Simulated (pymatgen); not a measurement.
# Powder pattern of PrCo₂Ge₂

PrCo₂Ge₂, tetragonal, space group I4/mmm (No. 139), a = 4.003 Å and c = 10.322 Å (computed by DFT). The neutron powder pattern was calculated from the crystal structure from 5° to 90° for neutrons of 2.41 Å (kinematic theory, the nuclei alone scatter, the atoms at rest). Lines under 2 % of the strongest are left out. Each line is drawn as a peak 0.24° wide.

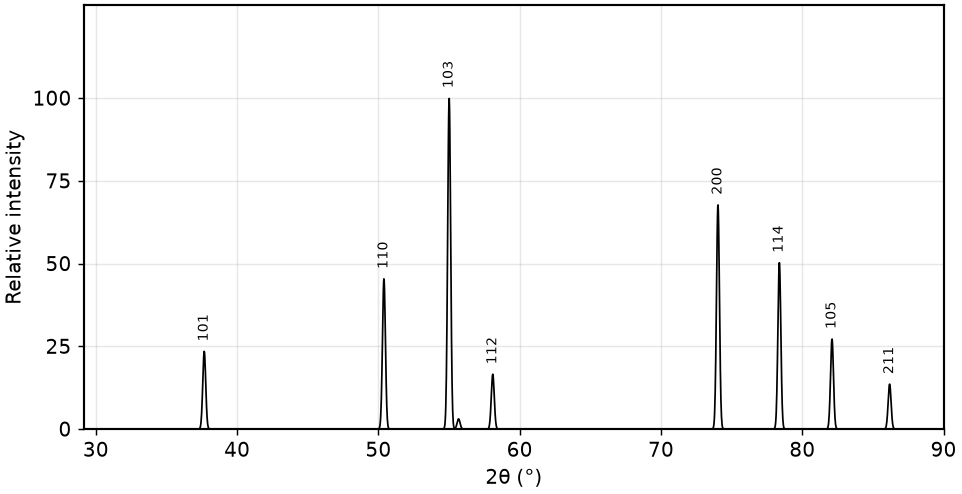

The strongest line is (103) at 2θ = 55.01°, which by Bragg's law belongs to a spacing of 2.609 Å. The next strongest, (200) at 74.03°, reaches 68 % of it. For every line h + k + l is even: the cell is body-centred, and the other reflections cancel. Six lines reach a fifth of the strongest: (101), (110), (103), (200), (114) and (105).

Run time: 1.3 s on 1 thread of Arm Neoverse V2, shared host (pymatgen, neutron powder pattern, PrCo2Ge2).
